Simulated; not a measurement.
# Run report: YNi$_{4}$Si, geometry relaxation (part 1 of 2)

System: YNi$_{4}$Si (6 atoms in the cell).
Method: DFT, PBE, plane waves, PAW, no spin polarisation.

The structure derives from a Materials Project entry. Figures and captions count atoms from 1; the log counts them from 0 in places.

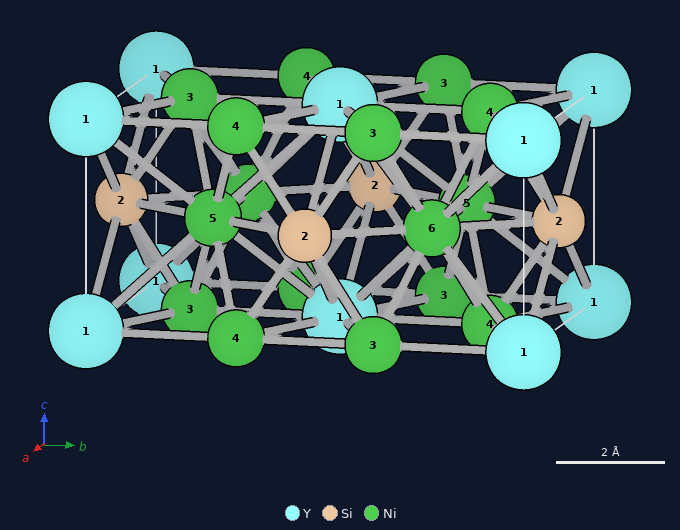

**Figure 1.** The structure as given in the input (ball-and-stick view of the cell 2 times as large as that of the calculation, set on its symmetry axes, seen slightly off an axis; atoms are numbered from 1 in the order of the input).

**Input**
```yaml
crystal:
  lattice:
    - [2.5913888365, -4.1994469248, 0.0]
    - [2.5913888365, 4.1994469248, 0.0]
    - [0.0, 0.0, 4.0092150082]
  atoms:
    - { symbol: "Y", position: [0.0, 0.0, 0.0] }
    - { symbol: Si, position: [0.5, 0.5, 0.5] }
    - { symbol: Ni, position: [0.3430754852, 0.6569245148, 0.0] }
    - { symbol: Ni, position: [0.6569245148, 0.3430754852, 0.0] }
    - { symbol: Ni, position: [0.5, 0.0, 0.5] }
    - { symbol: Ni, position: [0.0, 0.5, 0.5] }
basis:
  ecutwfc: 420
kpoints:
  mp_grid: { grid: [4, 4, 4] }
hamiltonian:
  xc: pbe
scf:
  occupations: { method: fermi_dirac, width: 0.15 }
output:
  forces: true
  stress: true
  eigenvalues: true
relax:
  adjacent_minimum: "off"
  f_tol: 0.01
  max_steps: 30
  cell: { stress_tol: 0.1, fix: [volume] }
```

Command:
```bash
dft run input.yaml --threads 1 --pin off --max-ram 2560MiB --backend cpu --events-out ev --progress --plain --runs-dir out
```

**What the program printed**
```
band count auto-derived: 54 (N_el = 87.0; filled up to band 44; 53 by the electrons, moments and atoms)
Engine: dft, aarch64-unknown-linux-gnu
Pseudopotentials: kind: paw
Pseudopotential: Y, paw, valence charge 11, recommended cutoff 420 eV (normal), Y.paw
Pseudopotential: Si, paw, valence charge 4, recommended cutoff 420 eV (normal), Si.paw
Pseudopotential: Ni, paw, valence charge 18, recommended cutoff 420 eV (normal), Ni.paw
Functional definition: PBE
  parameter kappa = 0.804
  parameter beta = 0.06672455060314922
  exchange = pbe_x(kappa = kappa, mu = beta*pi^2/3)
  correlation = pbe_c(beta = beta)
Crystal: 6 atoms, lattice volume = 87.260 Å³
Basis set: ecut = 420 eV, 1707 PW (Γ), exchange–correlation on 72×72×54 points (8 copies of the dense FFT grid, shifted against one another)
Bands: 54, of which v1, the nominal top of the filled ones, is band 44 counted from 1 (43 counted from 0)
Symmetry: 8 space group operations
Space group: Cmmm (ITA 65), of the structure as read, at distance tolerance 4.4e-5 Å
k-points: 21 of 64
Non-local potential: Y, projectors of the file, l = 0: 3, l = 1: 2, l = 2: 2, l = 3: 1
Non-local potential: Si, projectors of the file, l = 0: 2, l = 1: 2, l = 2: 2
Non-local potential: Ni, projectors of the file, l = 0: 3, l = 1: 2, l = 2: 3, l = 3: 1
PAW form: soft (Blöchl's): semilocal exchange-correlation on the pseudo side does not see the compensation charge
PAW one-centre angular grid: Y, 590 points (default); XC on 64 Gauss nodes
PAW one-centre angular grid: Si, 110 points (default); XC on 64 Gauss nodes
PAW one-centre angular grid: Ni, 590 points (default); XC on 64 Gauss nodes
Initial density: superposition of atomic densities (neutral atoms: chi_scale 0, normalization atom), corrected by the library's trained network
Initial wavefunctions: pseudopotential atomic-orbital guess
Functional: x = pbe(κ = 0.804, μ = 0.2195149727645171), c = pbe(β = 0.06672455060314922)
SCF iter   1: F=—  HF=-27847.039513 eV  |F-HF|=—  |Δ(HF+E_count)|=         —  Δρ=4.17e-3  dr2=7.25e-3  ethr=1.77e-3  ⟨swp⟩=5.5  Hψ=4059  notcnv=0
preconditioner: auto → Kerker (q_TF=auto, 2.727 Å⁻¹)  [metal: Δε(μ)=0.129 eV  Ē_g=8.252 eV  σ=0.150 eV  W_gap=0.21  n_scr=26 (ndim 8)  ℏωp=28.9 eV  f_vac=0.000  D(μ)=4.69/eV (n_scr^D=44)]
SCF iter   2: F=—  HF=-27847.039391 eV  |F-HF|=—  |Δ(HF+E_count)|=   1.23e-4  Δρ=1.88e-3  dr2=1.75e-3  ethr=8.34e-6  ⟨swp⟩=2.0  Hψ=1894  notcnv=0
SCF iter   3: F=—  HF=-27847.039396 eV  |F-HF|=—  |Δ(HF+E_count)|=   5.23e-6  Δρ=4.17e-4  dr2=1.34e-4  ethr=2.01e-6  ⟨swp⟩=1.0  Hψ=1125  notcnv=0
SCF iter   4: F=—  HF=-27847.039398 eV  |F-HF|=—  |Δ(HF+E_count)|=   2.45e-6  Δρ=1.28e-4  dr2=2.08e-5  ethr=1.55e-7  ⟨swp⟩=2.1  Hψ=1541  notcnv=0
SCF iter   5: F=—  HF=-27847.039372 eV  |F-HF|=—  |Δ(HF+E_count)|=   2.58e-5  Δρ=5.60e-5  dr2=2.43e-6  ethr=2.40e-8  ⟨swp⟩=2.3  Hψ=1601  notcnv=0
SCF iter   6: F=—  HF=-27847.039372 eV  |F-HF|=—  |Δ(HF+E_count)|=   1.81e-7  Δρ=2.32e-5  dr2=3.91e-7  ethr=2.79e-9  ⟨swp⟩=2.1  Hψ=1514  notcnv=0
SCF iter   7: F=-27847.039372 eV  HF=-27847.039372 eV  |F-HF|=6.42e-9  |Δ(HF+E_count)|=  8.29e-10  Δρ=4.75e-6  dr2=1.80e-8  ethr=1.15e-10  ⟨swp⟩=5.4  Hψ=4145  notcnv=0
SCF 1 converged in 7 iterations: F = -27847.039372 eV  dr2 = 1.80e-8
  greatest PAW one-centre occupation: 1.001 electrons in one spin orbital (limit 2), on the Ni atom at site 3 (counted from 0), in its partial waves of l = 1
relax step   1: F+E_penalty+E_count = -27847.03937224 eV  Δ(F+E_penalty+E_count) = +0.000e0 eV  max|allowed force component| = 4.709e-2 eV/Å  Δτ_max = 0.0000 Å  P = -7.745 GPa  Ω = 87.260 Å³  fix = [volume]  reactions: volume -7.745 GPa  (7 SCF iters, dr2 threshold 1.00e-7 eV, accepted)
Initial density: handed on by an earlier stage of this run
Initial wavefunctions: those handed on with the density
iter 1 solved again at ethr=7.53e-8 eV; its pass at ethr=3.10e-3 eV (dr2=6.55e-5 eV) is discarded
SCF iter   1: F=—  HF=-27847.039801 eV  |F-HF|=—  |Δ(HF+E_count)|=         —  Δρ=2.81e-4  dr2=6.67e-5  ethr=7.53e-8  ⟨swp⟩=2.1  Hψ=4510  notcnv=0
preconditioner: auto → Kerker (q_TF=auto, 2.727 Å⁻¹)  [metal: Δε(μ)=0.124 eV  Ē_g=8.255 eV  σ=0.150 eV  W_gap=0.20  n_scr=26 (ndim 8)  ℏωp=28.9 eV  f_vac=0.000  D(μ)=4.68/eV (n_scr^D=44)]
SCF iter   2: F=—  HF=-27847.039772 eV  |F-HF|=—  |Δ(HF+E_count)|=   2.89e-5  Δρ=1.23e-4  dr2=1.95e-5  ethr=7.53e-8  ⟨swp⟩=1.0  Hψ=1134  notcnv=0
SCF iter   3: F=—  HF=-27847.039767 eV  |F-HF|=—  |Δ(HF+E_count)|=   5.09e-6  Δρ=3.76e-5  dr2=2.06e-6  ethr=2.24e-8  ⟨swp⟩=2.0  Hψ=1397  notcnv=0
SCF iter   4: F=—  HF=-27847.039767 eV  |F-HF|=—  |Δ(HF+E_count)|=   5.70e-7  Δρ=2.18e-5  dr2=4.01e-7  ethr=2.37e-9  ⟨swp⟩=2.0  Hψ=1698  notcnv=0
iter 5 did not close the SCF: its close was put off for the readings that it lacked (scf_convergence_deferred on its scf_iter line)
SCF iter   5: F=-27847.039767 eV  HF=-27847.039767 eV  |F-HF|=2.18e-8  |Δ(HF+E_count)|=   3.95e-8  Δρ=5.49e-6  dr2=1.68e-8  ethr=4.61e-10  ⟨swp⟩=2.0  Hψ=1552  notcnv=0
SCF iter   6: F=-27847.039767 eV  HF=-27847.039767 eV  |F-HF|=8.95e-10  |Δ(HF+E_count)|=   1.46e-9  Δρ=1.52e-6  dr2=1.33e-9  ethr=1.94e-11  ⟨swp⟩=2.0  Hψ=3527  notcnv=0
SCF 2 converged in 6 iterations: F = -27847.039767 eV  dr2 = 1.33e-9
relax step   2: F+E_penalty+E_count = -27847.03976657 eV  Δ(F+E_penalty+E_count) = -3.943e-4 eV  max|allowed force component| = 3.470e-2 eV/Å  Δτ_max = 0.0020 Å  P = -7.715 GPa  Ω = 87.260 Å³  energy of the carried Pulay correction = -2.891e-18 eV  fix = [volume]  reactions: volume -7.715 GPa  (6 SCF iters, dr2 threshold 2.16e-7 eV, accepted)
Basis set: ecut = 420 eV, 1715 PW (Γ), exchange–correlation on 72×72×54 points (8 copies of the dense FFT grid, shifted against one another)
iter 1 solved again at ethr=4.83e-7 eV; its pass at ethr=3.10e-3 eV (dr2=4.20e-4 eV) is discarded
SCF iter   1: F=—  HF=-27847.040217 eV  |F-HF|=—  |Δ(HF+E_count)|=         —  Δρ=6.20e-4  dr2=4.10e-4  ethr=4.83e-7  ⟨swp⟩=2.0  Hψ=4633  notcnv=0
preconditioner: auto → Kerker (q_TF=auto, 2.727 Å⁻¹)  [metal: Δε(μ)=0.124 eV  Ē_g=8.256 eV  σ=0.150 eV  W_gap=0.20  n_scr=26 (ndim 8)  ℏωp=28.9 eV  f_vac=0.000  D(μ)=4.66/eV (n_scr^D=44)]
SCF iter   2: F=—  HF=-27847.040159 eV  |F-HF|=—  |Δ(HF+E_count)|=   5.84e-5  Δρ=2.96e-4  dr2=1.46e-4  ethr=4.71e-7  ⟨swp⟩=1.0  Hψ=1134  notcnv=0
SCF iter   3: F=—  HF=-27847.040118 eV  |F-HF|=—  |Δ(HF+E_count)|=   4.04e-5  Δρ=8.44e-5  dr2=1.27e-5  ethr=1.68e-7  ⟨swp⟩=2.0  Hψ=1518  notcnv=0
SCF iter   4: F=—  HF=-27847.040095 eV  |F-HF|=—  |Δ(HF+E_count)|=   2.34e-5  Δρ=5.08e-5  dr2=2.20e-6  ethr=1.46e-8  ⟨swp⟩=2.0  Hψ=1632  notcnv=0
iter 5 did not close the SCF: its close was put off for the readings that it lacked (scf_convergence_deferred on its scf_iter line)
SCF iter   5: F=-27847.040095 eV  HF=-27847.040095 eV  |F-HF|=7.55e-8  |Δ(HF+E_count)|=   1.80e-7  Δρ=1.07e-5  dr2=6.15e-8  ethr=2.53e-9  ⟨swp⟩=1.2  Hψ=1183  notcnv=0
SCF iter   6: F=-27847.040095 eV  HF=-27847.040095 eV  |F-HF|=7.23e-9  |Δ(HF+E_count)|=   6.82e-9  Δρ=4.27e-6  dr2=1.02e-8  ethr=7.07e-11  ⟨swp⟩=2.4  Hψ=4186  notcnv=0
SCF 3 converged in 6 iterations: F = -27847.040095 eV  dr2 = 1.02e-8
relax step   3: F+E_penalty+E_count = -27847.04009456 eV  Δ(F+E_penalty+E_count) = -3.280e-4 eV  max|allowed force component| = 1.275e-3 eV/Å  Δτ_max = 0.0054 Å  P = -7.650 GPa  Ω = 87.260 Å³  energy of the carried Pulay correction = -8.673e-18 eV  fix = [volume]  reactions: volume -7.650 GPa  (6 SCF iters, dr2 threshold 8.08e-8 eV, accepted)
Initial wavefunctions: pseudopotential atomic-orbital guess (no wavefunctions were taken with the density)
iter 1 solved again at ethr=4.62e-7 eV; its pass at ethr=3.10e-3 eV (dr2=4.02e-4 eV) is discarded
SCF iter   1: F=—  HF=-27847.039855 eV  |F-HF|=—  |Δ(HF+E_count)|=         —  Δρ=2.82e-4  dr2=1.44e-6  ethr=4.62e-7  ⟨swp⟩=3.1  Hψ=6707  notcnv=0
preconditioner: auto → Kerker (q_TF=auto, 2.727 Å⁻¹)  [metal: Δε(μ)=0.125 eV  Ē_g=8.256 eV  σ=0.150 eV  W_gap=0.21  n_scr=26 (ndim 8)  ℏωp=28.9 eV  f_vac=0.000  D(μ)=4.66/eV (n_scr^D=44)]
SCF iter   2: F=—  HF=-27847.040030 eV  |F-HF|=—  |Δ(HF+E_count)|=   1.75e-4  Δρ=1.43e-4  dr2=3.76e-7  ethr=1.66e-9  ⟨swp⟩=2.0  Hψ=1782  notcnv=0
SCF iter   3: F=—  HF=-27847.040097 eV  |F-HF|=—  |Δ(HF+E_count)|=   6.71e-5  Δρ=4.22e-6  dr2=7.96e-9  ethr=4.32e-10  ⟨swp⟩=1.3  Hψ=1167  notcnv=0
SCF iter   4: F=—  HF=-27847.040097 eV  |F-HF|=—  |Δ(HF+E_count)|=   5.49e-9  Δρ=9.28e-7  dr2=5.02e-10  ethr=9.15e-12  ⟨swp⟩=2.2  Hψ=1695  notcnv=0
iter 5 did not close the SCF: its close was put off for the readings that it lacked (scf_convergence_deferred on its scf_iter line)
SCF iter   5: F=-27847.040097 eV  HF=-27847.040097 eV  |F-HF|=2.91e-11  |Δ(HF+E_count)|=  7.64e-11  Δρ=2.36e-7  dr2=7.03e-11  ethr=1.00e-12  ⟨swp⟩=2.4  Hψ=1762  notcnv=0
SCF iter   6: F=-27847.040097 eV  HF=-27847.040097 eV  |F-HF|=1.09e-11  |Δ(HF+E_count)|=  7.28e-12  Δρ=1.29e-7  dr2=1.34e-11  ethr=1.00e-12  ⟨swp⟩=2.3  Hψ=3303  notcnv=0
SCF 4 converged in 6 iterations: F = -27847.040097 eV  dr2 = 1.34e-11
relax step   4: F+E_penalty+E_count = -27847.04009740 eV  Δ(F+E_penalty+E_count) = -2.835e-6 eV  max|allowed force component| = 1.275e-3 eV/Å  Δτ_max = 0.0000 Å  P = -7.650 GPa  Ω = 87.260 Å³  fix = [volume]  reactions: volume -7.650 GPa  stress off target by 1.06e-2 GPa on what of the cell is left free  SCF on the basis re-selected at this cell (its energy is not comparable with the rows above)  (6 SCF iters)
```

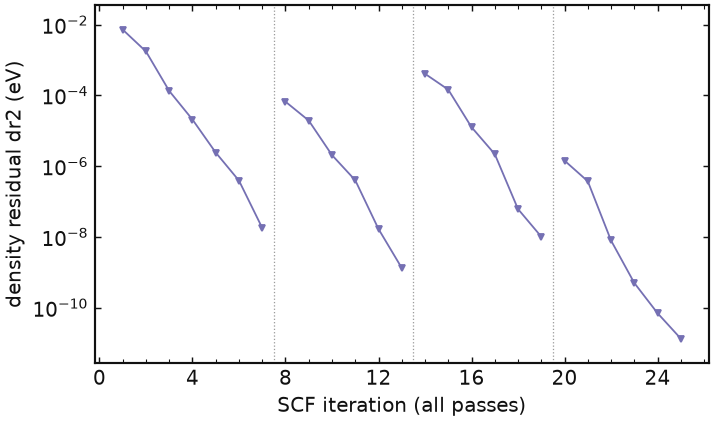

**Figure 2.** Convergence of the self-consistent field: density residual dr2 against the SCF iteration. The dotted lines part the SCF passes of the relaxation: geometry steps, rejected trials and re-solves on a re-selected basis. The passes take 7, 6, 6 and 6 iterations.

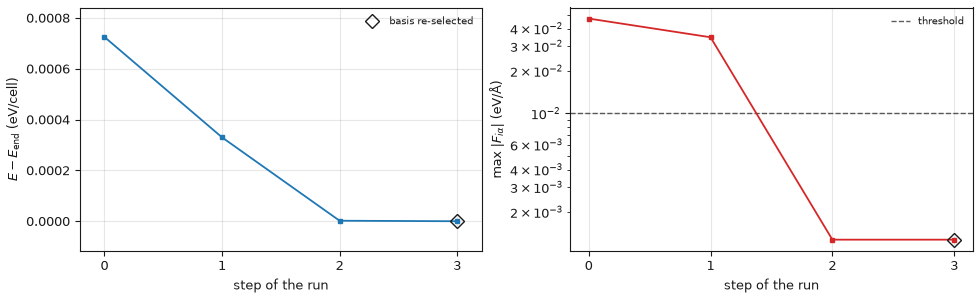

**Figure 3.** Progress of the relaxation, step by step (the first geometry is step 0 here and step 1 in the log). The largest moves relative to the cell, 0.007 Å, are those of Ni3 and Ni4. Y and Si stay in place. Distances before and after: Ni3–Ni4 2.636 → 2.621 Å, Si2–Ni3 2.399 → 2.391 Å, Y1–Ni3 2.881 → 2.889 Å, Ni5–Ni6 2.591 → 2.598 Å. The space group stays Cmmm (No. 65). The energy falls by 0.7 meV per cell of the calculation in 2 geometry steps. The largest force component goes from 0.047 to 0.0013 eV/Å. Pressure: −7.74 GPa at the start and −7.65 GPa at the end. A last SCF at the same geometry on a re-selected plane-wave basis shifts the energy by next to nothing (0.0 meV per cell of the calculation). (Atoms are counted from 1 in the order of the input.)

Run time: the PBE fixed-volume relaxation behind this (6 atoms in its input) took 24 s on one thread of Arm Neoverse V2, with a peak memory of 0.41 GiB. The host was shared, and the program was a development build.
